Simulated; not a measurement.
Input file:

```
crystal:
  lattice:
    - [4.46414953, 0.0, 0.0]
    - [-2.232074765, 3.8660668993, 0.0]
    - [0.0, 0.0, 6.8587193379]
  atoms:
    - { symbol: In, position: [0.6666666667, 0.3333333333, 0.5004909466] }
    - { symbol: In, position: [0.3333333333, 0.6666666667, 0.0004909466] }
    - { symbol: As, position: [0.6666666667, 0.3333333333, 0.8750090534] }
    - { symbol: As, position: [0.3333333333, 0.6666666667, 0.3750090534] }
basis:
  ecutwfc: 420
kpoints:
  mp_grid: { grid: [12, 12, 6] }
hamiltonian:
  xc: pbe
  pseudopotentials: { kind: paw, paw: { folder: soft_1 } }
scf:
  occupations: { method: gaussian, width: 0.15 }
output:
  forces: true
  stress: true
  eigenvalues: true
  write_density: true
  write_potential: true
  elf: true
  volumetric_format: npy
```

Run with:

```sh
dft run input.yaml --threads 2 --pin off --max-ram 4096MiB --backend cpu --events-out ev --progress --plain --runs-dir out
```

Below, planes, directions and counts refer to the conventional cell (a = 4.46 Å, b = 4.46 Å, c = 6.86 Å, α = 90.00°, β = 90.00°, γ = 120.00°).

Space group P6₃mc; a point of a scan over the structure, not its minimum; a structure from a database of computed crystals, not necessarily the ambient phase; changed on purpose from its base cell (shift of As3 along [0 0 1], its symmetry partners moved alike: +0.000 A in the relaxed cell; c/a of the conventional cell at fixed volume 1.5364); not relaxed (largest force 0.6 eV/Å); PAW files of the earlier set (soft_1).

Computed with DFT PBE, scalar-relativistic, plane waves, PAW.

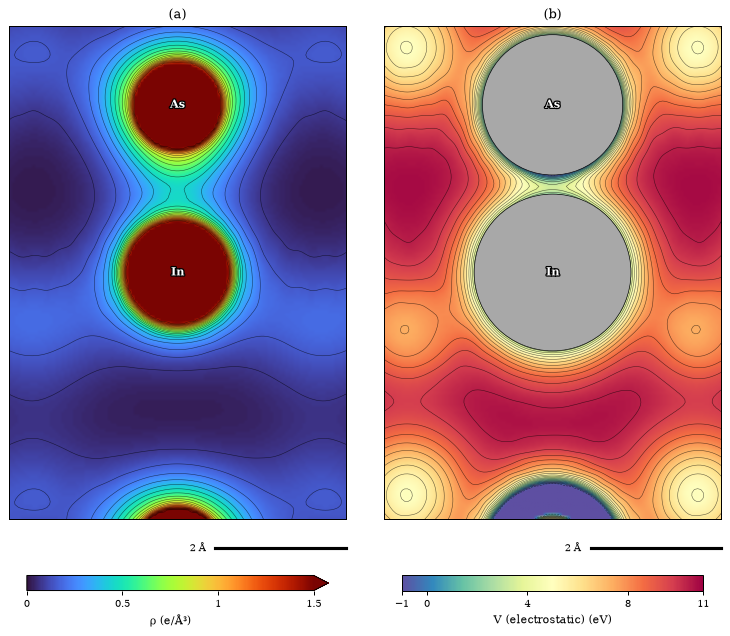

InAs. (a) valence electron density; (b) electrostatic potential (local pseudopotential plus Hartree) felt by an electron on the (100) plane of the conventional cell. Grey discs cover the atomic cores in the potential map.

In a PAW calculation such maps are meaningful between the atoms, not at the nuclei.

Question: What does the map show?

Answer:
- The plane passes through In and As nuclei.
- In–As (2.57 Å): the density is about 0.46 e/Å³ at the midpoint.
- Between the atoms the lowest density in this plane is 0.02 e/Å³.
- Outside the cores the potential energy rises away from the atoms and is highest about 2.5 Å from the nearest atoms; its zero is arbitrary.

Cost: the PBE single point behind this (4 atoms in its input) took 39 s of wall time on 2 threads of Arm Neoverse N1, with a peak memory of 0.5 GiB. The host was shared, and the program was a development build.
